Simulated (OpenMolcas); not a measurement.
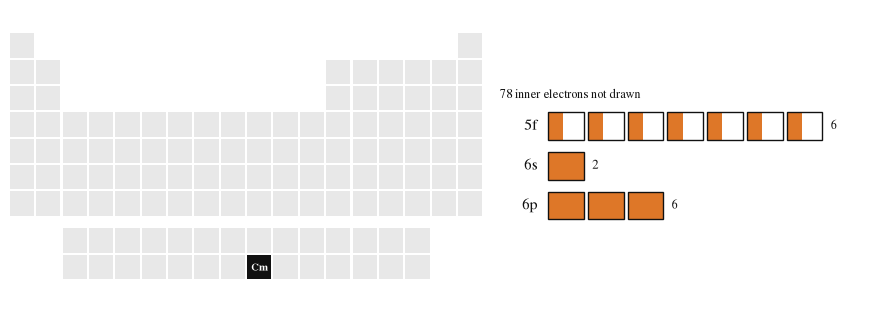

Left, the place of curium in the periodic table; right, the outer shells of the leading configuration of the lowest level: a box for each of the 2l + 1 orbitals, shaded by the share of the shell that is filled, with the electron count at the right.

## Run report: Cm⁴⁺, multiconfigurational calculation (part 1 of 2)

- system: Cm⁴⁺.
- method: state-averaged CASSCF, active space 6 electrons in the shell 5f, basis ANO-RCC-VTZP, DKH2 scalar Hamiltonian, spin-orbit coupling by RASSI with atomic mean-field integrals (OpenMolcas)

## The input
```
&GATEWAY
Coord
1

Cm 0.0 0.0 0.0
Basis=ANO-RCC-VTZP
Group=XYZ
NoMove
AngMom=0.0 0.0 0.0
AMFI
&SEWARD
&RASSCF
FileOrb=start.orb
Symmetry=1
Spin=7
nActEl=6 0 0
Inactive=21 22
Ras2=0 7
CIRoot=7 7 1
SDav=7
CIMx=300
Iter=120 100
PrWF=0.3
OrbListing=Nothing
MaxOrb=0
Atom
>>> COPY $Project.JobIph JOB001
&RASSCF
FileOrb=start.orb
Symmetry=1
Spin=5
nActEl=6 0 0
Inactive=21 22
Ras2=0 7
CIRoot=140 140 1
SDav=140
CIMx=300
Iter=120 100
PrWF=0.3
OrbListing=Nothing
MaxOrb=0
Atom
>>> COPY $Project.JobIph JOB002
&RASSCF
FileOrb=start.orb
Symmetry=1
Spin=3
nActEl=6 0 0
Inactive=21 22
Ras2=0 7
CIRoot=588 588 1
SDav=588
CIMx=300
Iter=120 100
PrWF=0.3
OrbListing=Nothing
MaxOrb=0
Atom
>>> COPY $Project.JobIph JOB003
&RASSCF
FileOrb=start.orb
Symmetry=1
Spin=1
nActEl=6 0 0
Inactive=21 22
Ras2=0 7
CIRoot=490 490 1
SDav=490
CIMx=300
Iter=120 100
PrWF=0.3
OrbListing=Nothing
MaxOrb=0
Atom
>>> COPY $Project.JobIph JOB004
&RASSI
NrOfJobIphs=4 7 126 308 173
1 2 3 4 5 6 7
1 2 3 4 5 6 7 8 9 10 11 12 13 14 15 16 17 18 19 20 21 22 23 24 25 26 27
28 29 30 31 32 33 34 35 36 37 38 39 40 41 42 43 44 45 46 47 48 49 50 51
52 53 54 55 56 57 58 59 60 61 62 63 64 65 66 67 68 69 70 71 72 73 74 75
76 77 78 79 80 81 82 83 84 85 86 87 88 89 90 91 92 93 94 95 96 97 98 99
100 101 102 103 104 105 106 107 108 109 110 111 112 113 114 115 116 117
118 119 120 121 122 123 124 125 126
1 2 3 4 5 6 7 8 9 10 11 12 13 14 15 16 17 18 19 20 21 22 23 24 25 26 27
28 29 30 31 32 33 34 35 36 37 38 39 40 41 42 43 44 45 46 47 48 49 50 51
52 53 54 55 56 57 58 59 60 61 62 63 64 65 66 67 68 69 70 71 72 73 74 75
76 77 78 79 80 81 82 83 84 85 86 87 88 89 90 91 92 93 94 95 96 97 98 99
100 101 102 103 104 105 106 107 108 109 110 111 112 113 114 115 116 117
118 119 120 121 122 123 124 125 126 127 128 129 130 131 132 133 134 135
136 137 138 139 140 141 142 143 144 145 146 147 148 149 150 151 152 153
154 155 156 157 158 159 160 161 162 163 164 165 166 167 168 169 170 171
172 173 174 175 176 177 178 179 180 181 182 183 184 185 186 187 188 189
190 191 192 193 194 195 196 197 198 199 200 201 202 203 204 205 206 207
208 209 210 211 212 213 214 215 216 217 218 219 220 221 222 223 224 225
226 227 228 229 230 231 232 233 234 235 236 237 238 239 240 241 242 243
244 245 246 247 248 249 250 251 252 253 254 255 256 257 258 259 260 261
262 263 264 265 266 267 268 269 270 271 272 273 274 275 276 277 278 279
280 281 282 283 284 285 286 287 288 289 290 291 292 293 294 295 296 297
298 299 300 301 302 303 304 305 306 307 308
1 2 3 4 5 6 7 8 9 10 11 12 13 14 15 16 17 18 19 20 21 22 23 24 25 26 27
28 29 30 31 32 33 34 35 36 37 38 39 40 41 42 43 44 45 46 47 48 49 50 51
52 53 54 55 56 57 58 59 60 61 62 63 64 65 66 67 68 69 70 71 72 73 74 75
76 77 78 79 80 81 82 83 84 85 86 87 88 89 90 91 92 93 94 95 96 97 98 99
100 101 102 103 104 105 106 107 108 109 110 111 112 113 114 115 116 117
118 119 120 121 122 123 124 125 126 127 128 129 130 131 132 133 134 135
136 137 138 139 140 141 142 143 144 145 146 147 148 149 150 151 152 153
154 155 156 157 158 159 160 161 162 163 164 165 166 167 168 169 170 171
172 173
IphNames
JOB001
JOB002
JOB003
JOB004
EJob
SpinOrbit
DIPRint=1.0
SOCoupling=1000.0
Subsets=2
Property=9
'ANGMOM' 1 'ANGMOM' 2 'ANGMOM' 3 'MLTPL  1' 1 'MLTPL  1' 2 'MLTPL  1' 3
'AMFI' 1 'AMFI' 2 'AMFI' 3
SOProperty=3
'ANGMOM' 1 'ANGMOM' 2 'ANGMOM' 3
```

The file start.orb holds starting orbitals from an earlier step. A driver script formed the levels outside the program, from RASSI's spin-orbit matrix and the active-space energies, averaged over the components of each term or state.

Command:
```bash
OMP_NUM_THREADS=1 MOLCAS_MEM=3942 MOLCAS_PROJECT=a pymolcas a.inp > a.log  # once for each step of the input, in one work folder
```

## The program's output (extracts)
```
--- SEWARD ---
Basis set label: CM.ANO-RCC...9S8P6D4F2G1H.

      Electronic valence basis set:
      ------------------
      Associated Effective Charge  96.000000 au
      Associated Actual Charge     96.000000 au
      Nuclear Model: Point charge

      Shell  nPrim  nBasis  Cartesian Spherical Contaminant
         s      26       9        X
         p      23       8        X
         d      17       6                 X
         f      13       4                 X
         g       5       2                 X
         h       3       1                 X
                  Relativistic Douglas-Kroll-Hess integrals:
                    - DKH order of Hamiltonian: 2
                    - DKH order of Properties : 0
                  Atomic mean-field integrals
--- RASSCF ---
Wave function specifications:
      -----------------------------

      Number of closed shell electrons          86
      Number of electrons in active shells       6
      Max number of holes in RAS1 space          0
      Max nr of electrons in RAS3 space          0
      Number of inactive orbitals               43
      Number of active orbitals                  7
      Number of secondary orbitals              70
      Spin quantum number                      3.0
      State symmetry                             1
Orbital specifications:
      -----------------------

      Symmetry species                           1   2
                                                ag  au
      Frozen orbitals                            0   0
      Inactive orbitals                         21  22
      Active orbitals                            0   7
      RAS1 orbitals                              0   0
      RAS2 orbitals                              0   7
      RAS3 orbitals                              0   0
      Secondary orbitals                        36  34
      Deleted orbitals                           0   0
      Number of basis functions                 57  63
      Number of CSFs                             7
      Number of root(s) required                 7
      Iter CI   SX   CI       RASSCF       Energy    max ROT     max BLB   max BLB  Level Ln srch  Step   QN
          iter iter root      energy       change     param      element    value   shift minimum  type update
 Nr of preliminary CI iterations:   1
      Total energies have been shifted. Add               -31000.00 au
        1   1    9    0  -188.28685160    0.00E+00   1.05E-01*  21  22 1  4.12E-01*  0.00   0.00    SX    NO
        2   1    9    0  -188.46010179   -1.73E-01*  5.70E-02   21  24 1 -1.85E-01*  0.00   0.00    SX    NO
        3   1    9    0  -188.48554563   -2.54E-02*  4.33E-02   21  24 1  1.14E-01*  0.00   0.00    SX    NO
        4   1    9    0  -188.49822934   -1.27E-02*  3.30E-02   21  24 1 -8.74E-02*  0.00   0.00    SX    NO
        5   1    9    0  -188.50403454   -5.81E-03*  1.32E-02   21  24 1  6.44E-02*  0.00   0.57    LS   YES
        6   1    8    0  -188.51207524   -8.04E-03*  1.76E-03   20  34 1 -3.86E-03*  0.00   1.08    QN   YES
        7   1    7    0  -188.51212723   -5.20E-05* -1.14E-04   29  52 2 -2.04E-04*  0.00   0.96    QN   YES
        8   1    6    0  -188.51212749   -2.64E-07* -1.04E-05   15  24 1  5.72E-05   0.00   0.91    QN   YES
        9   1    4    0  -188.51212750   -5.02E-09   8.53E-07   21  24 1 -4.99E-06   0.00   1.01    QN   YES
      Convergence after  9 iterations
       10   1    4    0  -188.51212750   -1.46E-11   8.53E-07   21  24 1 -6.81E-07   0.00   1.01    QN   YES
      Natural orbitals and occupation numbers for root  1
      sym 2:   1.000000   1.000000   1.000000   0.000000   1.000000   1.000000   1.000000
      Natural orbitals and occupation numbers for root  2
      sym 2:   1.000000   1.000000  -0.000000   1.000000   1.000000   1.000000   1.000000
      Natural orbitals and occupation numbers for root  3
      sym 2:   1.000000   1.000000   1.000000   1.000000  -0.000000   1.000000   1.000000
::    RASSCF root number  1 Total energy: -31188.51212750
::    RASSCF root number  2 Total energy: -31188.51212750
::    RASSCF root number  3 Total energy: -31188.51212750
::    RASSCF root number  4 Total energy: -31188.51212750
::    RASSCF root number  5 Total energy: -31188.51212750
::    RASSCF root number  6 Total energy: -31188.51212750
::    RASSCF root number  7 Total energy: -31188.51212750
--- RASSCF ---
Wave function specifications:
      -----------------------------

      Number of closed shell electrons          86
      Number of electrons in active shells       6
      Max number of holes in RAS1 space          0
      Max nr of electrons in RAS3 space          0
      Number of inactive orbitals               43
      Number of active orbitals                  7
      Number of secondary orbitals              70
      Spin quantum number                      2.0
      State symmetry                             1
Orbital specifications:
      -----------------------

      Symmetry species                           1   2
                                                ag  au
      Frozen orbitals                            0   0
      Inactive orbitals                         21  22
      Active orbitals                            0   7
      RAS1 orbitals                              0   0
      RAS2 orbitals                              0   7
      RAS3 orbitals                              0   0
      Secondary orbitals                        36  34
      Deleted orbitals                           0   0
      Number of basis functions                 57  63
      Number of CSFs                           140
      Number of root(s) required               140
      Iter CI   SX   CI       RASSCF       Energy    max ROT     max BLB   max BLB  Level Ln srch  Step   QN
          iter iter root      energy       change     param      element    value   shift minimum  type update
 Nr of preliminary CI iterations:   1
      Total energies have been shifted. Add               -31000.00 au
        1   1    6    0  -188.33400863    0.00E+00  -8.90E-03   29  45 2 -1.14E-02*  0.00   0.00    SX    NO
        2   1    8    0  -188.33450135   -4.93E-04*  3.08E-03   21  24 1  9.15E-03*  0.00   0.00    SX    NO
        3   1    8    0  -188.33455942   -5.81E-05*  2.42E-03   21  24 1 -5.75E-03*  0.00   0.00    SX    NO
        4   1    8    0  -188.33458768   -2.83E-05*  1.77E-03   21  24 1  4.68E-03*  0.00   0.00    SX    NO
        5   1    8    0  -188.33460442   -1.67E-05*  7.65E-04   21  24 1 -3.56E-03*  0.00   0.56    LS   YES
        6   1    5    0  -188.33462882   -2.44E-05* -6.36E-06   14  47 2 -2.70E-05   0.00   1.00    QN   YES
        7   1    5    0  -188.33462882   -2.52E-09   1.87E-06   15  24 1 -5.43E-06   0.00   1.04    QN   YES
      Convergence after  7 iterations
        8   1    5    0  -188.33462882   -3.64E-11   1.87E-06   21  24 1  6.32E-07   0.00   1.04    QN   YES
      Natural orbitals and occupation numbers for root  1
      sym 2:   0.911435   0.815494   0.777975   0.778107   0.884816   0.924252   0.907922
      Natural orbitals and occupation numbers for root  2
      sym 2:   0.916560   0.815494   0.778678   0.778146   0.883437   0.925272   0.902413
      Natural orbitals and occupation numbers for root  3
      sym 2:   0.778481   0.778056   0.915205   0.924885   0.815494   0.903917   0.883963
::    RASSCF root number  1 Total energy: -31188.42017765
::    RASSCF root number  2 Total energy: -31188.42017765
::    RASSCF root number  3 Total energy: -31188.42017765
::    RASSCF root number  4 Total energy: -31188.42017765
::    RASSCF root number  5 Total energy: -31188.42017765
::    RASSCF root number  6 Total energy: -31188.40914931
::    RASSCF root number  7 Total energy: -31188.40914931
::    RASSCF root number  8 Total energy: -31188.40914931
::    RASSCF root number  9 Total energy: -31188.40914931
::    RASSCF root number 10 Total energy: -31188.40914931
::    RASSCF root number 11 Total energy: -31188.40914931
::    RASSCF root number 12 Total energy: -31188.40914931
::    RASSCF root number 13 Total energy: -31188.40914931
::    RASSCF root number 14 Total energy: -31188.40914931
::    RASSCF root number 15 Total energy: -31188.40914931
::    RASSCF root number 16 Total energy: -31188.40914931
::    RASSCF root number 17 Total energy: -31188.40914931
::    RASSCF root number 18 Total energy: -31188.40914931
::    RASSCF root number 19 Total energy: -31188.40914931
::    RASSCF root number 20 Total energy: -31188.40914931
::    RASSCF root number 21 Total energy: -31188.40914931
::    RASSCF root number 22 Total energy: -31188.40914931
::    RASSCF root number 23 Total energy: -31188.40386155
::    RASSCF root number 24 Total energy: -31188.40386155
::    RASSCF root number 25 Total energy: -31188.40386155
::    RASSCF root number 26 Total energy: -31188.40386155
::    RASSCF root number 27 Total energy: -31188.40386155
::    RASSCF root number 28 Total energy: -31188.40386155
::    RASSCF root number 29 Total energy: -31188.40386155
::    RASSCF root number 30 Total energy: -31188.40386155
--- RASSCF ---
Wave function specifications:
      -----------------------------

      Number of closed shell electrons          86
      Number of electrons in active shells       6
      Max number of holes in RAS1 space          0
      Max nr of electrons in RAS3 space          0
      Number of inactive orbitals               43
      Number of active orbitals                  7
      Number of secondary orbitals              70
      Spin quantum number                      1.0
      State symmetry                             1
Orbital specifications:
      -----------------------

      Symmetry species                           1   2
                                                ag  au
      Frozen orbitals                            0   0
      Inactive orbitals                         21  22
      Active orbitals                            0   7
      RAS1 orbitals                              0   0
      RAS2 orbitals                              0   7
      RAS3 orbitals                              0   0
      Secondary orbitals                        36  34
      Deleted orbitals                           0   0
      Number of basis functions                 57  63
      Number of CSFs                           588
      Number of root(s) required               588
      Iter CI   SX   CI       RASSCF       Energy    max ROT     max BLB   max BLB  Level Ln srch  Step   QN
          iter iter root      energy       change     param      element    value   shift minimum  type update
 Nr of preliminary CI iterations:   1
      Total energies have been shifted. Add               -31000.00 au
        1   1    5    0  -188.21671459    0.00E+00   5.56E-03   24  43 2  7.08E-03*  0.00   0.00    SX    NO
        2   1    8    0  -188.21694172   -2.27E-04* -1.87E-03   21  24 1  6.18E-03*  0.00   0.00    SX    NO
        3   1    8    0  -188.21696727   -2.55E-05* -1.50E-03   21  24 1 -3.88E-03*  0.00   0.00    SX    NO
        4   1    8    0  -188.21697993   -1.27E-05* -1.10E-03   21  24 1  3.17E-03*  0.00   0.00    SX    NO
        5   1    8    0  -188.21698749   -7.56E-06* -4.79E-04   21  24 1 -2.43E-03*  0.00   0.56    LS   YES
        6   1    5    0  -188.21699879   -1.13E-05*  3.27E-06   14  47 2 -1.53E-05   0.00   1.00    QN   YES
        7   1    4    0  -188.21699879   -1.00E-09  -1.09E-06   15  24 1 -3.29E-06   0.00   1.09    QN   YES
      Convergence after  7 iterations
        8   1    4    0  -188.21699879   -3.64E-12  -1.09E-06   21  24 1  2.28E-07   0.00   1.09    QN   YES
      Natural orbitals and occupation numbers for root  1
      sym 2:   0.862310   0.854043   0.857143   0.853009   0.857143   0.854043   0.862310
      Natural orbitals and occupation numbers for root  2
      sym 2:   0.853009   0.862310   0.857143   0.854043   0.862310   0.854043   0.857143
      Natural orbitals and occupation numbers for root  3
      sym 2:   0.862310   0.857143   0.854043   0.862310   0.857143   0.853009   0.854043
::    RASSCF root number  1 Total energy: -31188.34357354
::    RASSCF root number  2 Total energy: -31188.34357354
::    RASSCF root number  3 Total energy: -31188.34357354
::    RASSCF root number  4 Total energy: -31188.34179281
::    RASSCF root number  5 Total energy: -31188.34179281
::    RASSCF root number  6 Total energy: -31188.34179281
::    RASSCF root number  7 Total energy: -31188.34179281
::    RASSCF root number  8 Total energy: -31188.34179281
::    RASSCF root number  9 Total energy: -31188.34179281
::    RASSCF root number 10 Total energy: -31188.34179281
::    RASSCF root number 11 Total energy: -31188.34179281
::    RASSCF root number 12 Total energy: -31188.34179281
::    RASSCF root number 13 Total energy: -31188.34179281
::    RASSCF root number 14 Total energy: -31188.34179281
::    RASSCF root number 15 Total energy: -31188.34179281
::    RASSCF root number 16 Total energy: -31188.34179281
::    RASSCF root number 17 Total energy: -31188.34179281
::    RASSCF root number 18 Total energy: -31188.34179281
::    RASSCF root number 19 Total energy: -31188.34179281
::    RASSCF root number 20 Total energy: -31188.34179281
::    RASSCF root number 21 Total energy: -31188.34179281
::    RASSCF root number 22 Total energy: -31188.34179281
::    RASSCF root number 23 Total energy: -31188.34179281
::    RASSCF root number 24 Total energy: -31188.34179281
::    RASSCF root number 25 Total energy: -31188.34179281
::    RASSCF root number 26 Total energy: -31188.34179281
::    RASSCF root number 27 Total energy: -31188.33789943
::    RASSCF root number 28 Total energy: -31188.33789943
::    RASSCF root number 29 Total energy: -31188.33789943
::    RASSCF root number 30 Total energy: -31188.33789943
```

(Continued in part 2.) Outcome of the run: converged.

The OpenMolcas run behind this needed 15 min of wall time on one thread of Intel Xeon 6975P-C (Granite Rapids). The host was shared with other jobs.
